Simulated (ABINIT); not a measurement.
Fe₃Ge: hubbard response calculation (part 1 of 3)

The run: hubbard response calculation of Fe₃Ge (P1, 4 atoms in the cell). Method and program: Kohn-Sham DFT of a periodic cell, LDA, DFT+U, JTH PAW LDA v2.0, spin-polarised (ABINIT 10.8.3).

The structure derives from a Materials Project entry.

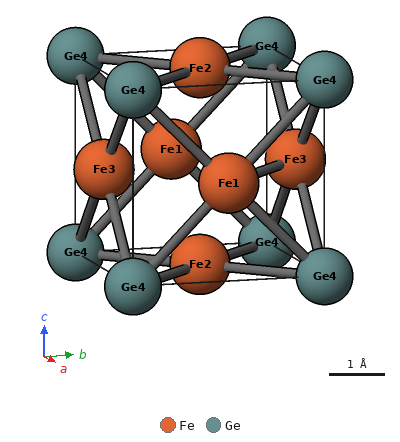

Figure 1. The structure as given in the input (ball-and-stick view of the cell of the calculation, seen slightly off an axis; atoms are numbered from 1 in the order of the input). An atom can appear more than once, as a periodic image.

## Key numbers

```tsv
quantity	value
outcome	converged
space group (tolerance 0.01 Å)	P1 (1)
electrons treated	62
free energy	−12775.8033 eV
Fermi energy	10.223 eV
gap on the k-point mesh	none (metallic)
net moment of the cell	6.17 μB
pressure	−16.28 GPa
largest force (length of the vector)	2.068 eV/Å
hardware	1 thread of Arm Neoverse V1, 112 GiB of memory available, shared host
wall time	16 min
peak memory	0.2 GiB
```

Points of doubt noted for this run: cell small for linear response; cutoff too low for stress. The cell is under a tension of 16.3 GPa at this level, so it is not at its equilibrium volume.

## Input
```
ndtset 2

pp_dirpath "./"
pseudos "Fe.LDA_PW-JTH.xml, Ge.LDA_PW-JTH.xml"

structure "poscar:POSCAR"
natom 4
chkprim 0
chksymtnons 0
tolsym 1.0e-6

ecut 22.0
pawecutdg 44.0

kptopt 2
ngkpt 4 4 4
nshiftk 1
shiftk 0.0 0.0 0.0

ixc 7

nband 40
occopt 6
tsmear 0.00367493

nsppol 2
spinat
     0.0000000000     0.0000000000     3.0000000000
     0.0000000000     0.0000000000     3.0000000000
     0.0000000000     0.0000000000     3.0000000000
     0.0000000000     0.0000000000     0.0000000000
nsym 1

usepawu 1
lpawu 2 -1
upawu 0.0 0.0 eV
jpawu 0.0 0.0 eV
dmatpuopt 3

nstep 120
tolvrs 1.0e-9

prteig 0
prtebands 0
prtden 0
prtwf 0

irdwfk 1
macro_uj 1
pawujat 1
pawujv1 -0.1 eV
pawujv2 0.1 eV
```

## File POSCAR
```
Fe3Ge
1.0
    3.6605005200      0.0000000000      0.0000000000
    0.0000000000      3.6605005200      0.0000000000
    0.0000000000      0.0000000000      3.6605005200
Fe Ge
3 1
Direct
    0.9812775600      0.5059780300      0.4942092700  Fe
    0.4812775600      0.5059780300      0.9942092700  Fe
    0.5561673200      0.9820659200      0.5173722000  Fe
    0.9812775600      0.0059780300      0.9942092700  Ge
```

## File gs.abi
```
pp_dirpath "./"
pseudos "Fe.LDA_PW-JTH.xml, Ge.LDA_PW-JTH.xml"

structure "poscar:POSCAR"
natom 4
chkprim 0
chksymtnons 0
tolsym 1.0e-6

ecut 22.0
pawecutdg 44.0

kptopt 2
ngkpt 4 4 4
nshiftk 1
shiftk 0.0 0.0 0.0

ixc 7

nband 40
occopt 6
tsmear 0.00367493

nsppol 2
spinat
     0.0000000000     0.0000000000     3.0000000000
     0.0000000000     0.0000000000     3.0000000000
     0.0000000000     0.0000000000     3.0000000000
     0.0000000000     0.0000000000     0.0000000000
nsym 1

usepawu 1
lpawu 2 -1
upawu 0.0 0.0 eV
jpawu 0.0 0.0 eV
dmatpuopt 3

nstep 120
tolvrs 1.0e-9

prteig 0
prtebands 0
prtden 0
```

Launched with:
```bash
abinit gs.abi > log 2>&1
ln -s gso_WFK runi_DS1_WFK
ln -s gso_WFK runi_DS2_WFK
abinit run.abi > log 2>&1
lruj runo_DS1_LRUJ.nc runo_DS2_LRUJ.nc > lruj.log 2>&1
```

## Log
```
.Version 10.8.3 of ABINIT
 DATASET    1 : space group P1 (#  1); Bravais aP (primitive triclinic)
================================================================================
 Values of the parameters that define the memory need for DATASET  1.
     intxc =       0    ionmov =       0      iscf =      17    lmnmax =      18
     lnmax =       6     mgfft =      30  mpssoang =       3    mqgrid =    3001
     natom =       4  nloc_mem =       2    nspden =       2   nspinor =       1
    nsppol =       2      nsym =       1    n1xccc =       1    ntypat =       2
    occopt =       6   xclevel =       1
       mpw =        1639          nfft =       27000          nkpt =          36
 PAW method is used; the additional fine FFT grid is defined by:
   mgfftf=        45    nfftf =     91125
================================================================================
================================================================================

 DATASET    2 : space group P1 (#  1); Bravais aP (primitive triclinic)
================================================================================
 Values of the parameters that define the memory need for DATASET  2.
     intxc =       0    ionmov =       0      iscf =      17    lmnmax =      18
     lnmax =       6     mgfft =      30  mpssoang =       3    mqgrid =    3001
     natom =       4  nloc_mem =       2    nspden =       2   nspinor =       1
    nsppol =       2      nsym =       1    n1xccc =       1    ntypat =       2
    occopt =       6   xclevel =       1
       mpw =        1639          nfft =       27000          nkpt =          36
 PAW method is used; the additional fine FFT grid is defined by:
   mgfftf=        45    nfftf =     91125
================================================================================
================================================================================

--------------------------------------------------------------------------------
------------- Echo of variables that govern the present computation ------------
--------------------------------------------------------------------------------
 -outvars: echo values of preprocessed input variables --------
            acell      1.0000000000E+00  1.0000000000E+00  1.0000000000E+00 Bohr
              amu      5.58470000E+01  7.26100000E+01
         atvshift1      -0.00367   -0.00367   -0.00367   -0.00367   -0.00367
                        -0.00367   -0.00367   -0.00367   -0.00367   -0.00367
                         0.00000    0.00000    0.00000    0.00000    0.00000
                         0.00000    0.00000    0.00000    0.00000    0.00000
                         0.00000    0.00000    0.00000    0.00000    0.00000
                         0.00000    0.00000    0.00000    0.00000    0.00000
                         0.00000    0.00000    0.00000    0.00000    0.00000
                         0.00000    0.00000    0.00000    0.00000    0.00000
         atvshift2       0.00367    0.00367    0.00367    0.00367    0.00367
                         0.00367    0.00367    0.00367    0.00367    0.00367
                         0.00000    0.00000    0.00000    0.00000    0.00000
                         0.00000    0.00000    0.00000    0.00000    0.00000
                         0.00000    0.00000    0.00000    0.00000    0.00000
                         0.00000    0.00000    0.00000    0.00000    0.00000
                         0.00000    0.00000    0.00000    0.00000    0.00000
                         0.00000    0.00000    0.00000    0.00000    0.00000
          chkprim           0
      chksymtnons           0
           diemix      4.50000000E-01
        dmatpuopt           3
             ecut      2.20000000E+01 Hartree
           irdwfk           1
              ixc           7
           jdtset        1    2
           kptopt           2
         kptrlatt        4    0    0      0    4    0      0    0    4
          kptrlen      2.76693739E+01
            lpawu           2      -1
         macro_uj        1
            natom           4
            nband          40
        natvshift        5
           ndtset           2
            ngfft          30      30      30
          ngfftdg          45      45      45
             nkpt          36
           nspden           2
           nsppol           2
            nstep         120
             nsym           1
           ntypat           2
           occopt           6
        pawecutdg      4.40000000E+01 Hartree
           pawujv1    -3.6749322176E-03 Hartree
           pawujv2     3.6749322176E-03 Hartree
           prtden           0
        prtebands           0
           prteig           0
            prtwf           0
            rprim      6.9173434665E+00  0.0000000000E+00  0.0000000000E+00
                       0.0000000000E+00  6.9173434665E+00  0.0000000000E+00
                       0.0000000000E+00  0.0000000000E+00  6.9173434665E+00
          spgroup           1
           spinat      0.0000000000E+00  0.0000000000E+00  3.0000000000E+00
                       0.0000000000E+00  0.0000000000E+00  3.0000000000E+00
                       0.0000000000E+00  0.0000000000E+00  3.0000000000E+00
                       0.0000000000E+00  0.0000000000E+00  0.0000000000E+00
           tolsym      1.00000000E-06
           tolvrs      1.00000000E-09
           tsmear      3.67493000E-03 Hartree
            typat      1  1  1  2
          usepawu           1
           useylm           1
           xangst      3.5919670186E+00  1.8521328419E+00  1.8090532898E+00
                       1.7617167586E+00  1.8521328419E+00  3.6393035498E+00
                       2.0358507641E+00  3.5948528108E+00  1.8938412071E+00
                       3.5919670186E+00  2.1882581924E-02  3.6393035498E+00
            xcart      6.7878339185E+00  3.5000238200E+00  3.4186152649E+00
                       3.3291621853E+00  3.5000238200E+00  6.8772869982E+00
                       3.8472003773E+00  6.7932872754E+00  3.5788412074E+00
                       6.7878339185E+00  4.1352086763E-02  6.8772869982E+00
             xred      9.8127756000E-01  5.0597803000E-01  4.9420927000E-01
                       4.8127756000E-01  5.0597803000E-01  9.9420927000E-01
                       5.5616732000E-01  9.8206592000E-01  5.1737220000E-01
                       9.8127756000E-01  5.9780300000E-03  9.9420927000E-01
            znucl       26.00000   32.00000

================================================================================

 chkinp: Checking input parameters for consistency, jdtset=   1.

 chkinp: Checking input parameters for consistency, jdtset=   2.

================================================================================
== DATASET  1 ==================================================================

--- !DatasetInfo
iteration_state: {dtset: 1, }
dimensions: {natom: 4, nkpt: 36, mband: 40, nsppol: 2, nspinor: 1, nspden: 2, mpw: 1639, }
cutoff_energies: {ecut:  22.0, pawecutdg:  44.0, }
electrons: {nelect:   6.20000000E+01, charge:   0.00000000E+00, occopt:   6.00000000E+00, tsmear:   3.67493000E-03, }
meta: {optdriver: 0, ionmov: 0, optcell: 0, iscf: 17, paral_kgb: 0, }
...

 Exchange-correlation functional for the present dataset will be:
  LDA: Perdew-Wang 92 LSD fit to Ceperley-Alder data - ixc=7
  J.P.Perdew and Y.Wang, PRB 45, 13244 (1992)

 Real(R)+Recip(G) space primitive vectors, cartesian coordinates (Bohr,Bohr^-1):
 R(1)=  6.9173435  0.0000000  0.0000000  G(1)=  0.1445642  0.0000000  0.0000000
 R(2)=  0.0000000  6.9173435  0.0000000  G(2)=  0.0000000  0.1445642  0.0000000
 R(3)=  0.0000000  0.0000000  6.9173435  G(3)=  0.0000000  0.0000000  0.1445642
 Unit cell volume ucvol=  3.3099240E+02 bohr^3
 Angles (23,13,12)=  9.00000000E+01  9.00000000E+01  9.00000000E+01 degrees

 Coarse grid specifications (used for wave-functions):

 getcut: wavevector=  0.0000  0.0000  0.0000  ngfft=  30  30  30
         ecut(hartree)=     22.000   => boxcut(ratio)=   2.05402

 Fine grid specifications (used for densities):

 getcut: wavevector=  0.0000  0.0000  0.0000  ngfft=  45  45  45
         ecut(hartree)=     44.000   => boxcut(ratio)=   2.13021

--- Pseudopotential description ------------------------------------------------
- pspini: atom type   1  psp file is ./Fe.LDA_PW-JTH.xml
 Pseudopotential format is: paw10
 basis_size (lnmax)=  6 (lmn_size= 18), orbitals=   0   0   1   1   2   2
 Spheres core radius: rc_sph= 2.11531574
 Shapefunction is SIN type: shapef(r)=[sin(pi*r/rshp)/(pi*r/rshp)]**2
 Radius for shape functions =  1.80687083
 Compensation charge density is not taken into account in XC energy/potential

- pspini: atom type   2  psp file is ./Ge.LDA_PW-JTH.xml
 Pseudopotential format is: paw10
 basis_size (lnmax)=  6 (lmn_size= 18), orbitals=   0   0   1   1   2   2
 Spheres core radius: rc_sph= 2.30476891
 Shapefunction is SIN type: shapef(r)=[sin(pi*r/rshp)/(pi*r/rshp)]**2
 Radius for shape functions =  1.99988291
 Compensation charge density is not taken into account in XC energy/potential

   6.86464242E+03                                ecore*ucvol(ha*bohr**3)
--------------------------------------------------------------------------------

-inwffil : will read wavefunctions from disk file runi_DS1_WFK

 ******************************************
 DFT+U Method used: FLL
 ******************************************

================================================================================

--- !BeginCycle
iteration_state: {dtset: 1, }
solver: {iscf: 17, nstep: 120, nline: 4, wfoptalg: 10, }
tolerances: {tolvrs: 1.00E-09, }
...

     iter   Etot(hartree)      deltaE(h)  residm     nres2   difmagsph maxmagsph
 ETOT  1  -469.52382418133    -4.695E+02 1.448E-04 2.592E-01 2.145E+00 2.145E+00
 ETOT  2  -469.52924508894    -5.421E-03 4.430E-04 9.769E+00 2.161E-01 2.251E+00
 ETOT  3  -469.52348372939     5.761E-03 1.475E-03 3.762E-03 1.879E-01 2.127E+00
 ETOT  4  -469.52368626054    -2.025E-04 1.066E-04 4.901E-02 7.381E-03 2.130E+00
 ETOT  5  -469.52366764891     1.861E-05 5.402E-05 1.452E-02 1.845E-02 2.131E+00
 ETOT  6  -469.52365960389     8.045E-06 2.190E-04 8.046E-04 1.107E-02 2.120E+00
 ETOT  7  -469.52366012027    -5.164E-07 3.857E-05 6.180E-04 9.868E-04 2.121E+00
 ETOT  8  -469.52366007466     4.561E-08 1.005E-04 3.517E-04 8.162E-04 2.121E+00
 ETOT  9  -469.52365996264     1.120E-07 3.711E-05 3.390E-05 1.128E-03 2.122E+00
 ETOT 10  -469.52366001954    -5.689E-08 7.939E-05 1.532E-05 4.268E-04 2.122E+00
 ETOT 11  -469.52366003405    -1.451E-08 4.406E-05 5.178E-06 5.309E-04 2.122E+00
 ETOT 12  -469.52366003434    -2.851E-10 6.403E-05 8.875E-07 1.389E-04 2.122E+00
 ETOT 13  -469.52366003506    -7.288E-10 4.530E-05 4.188E-07 8.968E-05 2.122E+00
 ETOT 14  -469.52366003517    -1.028E-10 5.211E-05 3.289E-08 4.324E-05 2.122E+00
 ETOT 15  -469.52366003527    -9.942E-11 4.427E-05 2.528E-08 2.898E-05 2.122E+00
 ETOT 16  -469.52366003528    -1.393E-11 4.184E-05 2.333E-09 7.979E-06 2.122E+00
 ETOT 17  -469.52366003530    -1.592E-11 4.069E-05 4.669E-09 6.129E-06 2.122E+00
 ETOT 18  -469.52366003530    -8.527E-13 3.347E-05 1.418E-09 3.679E-06 2.122E+00
 ETOT 19  -469.52366003530    -1.080E-12 3.768E-05 4.829E-10 2.331E-06 2.122E+00

 At SCF step   19       nres2   =  4.83E-10 < tolvrs=  1.00E-09 =>converged.

 Cartesian components of stress tensor (hartree/bohr^3)
  sigma(1 1)=  5.62254625E-04  sigma(3 2)=  4.85392301E-07
  sigma(2 2)=  5.55496964E-04  sigma(3 1)= -6.12629005E-05
  sigma(3 3)=  5.52889830E-04  sigma(2 1)=  2.34559042E-05
```
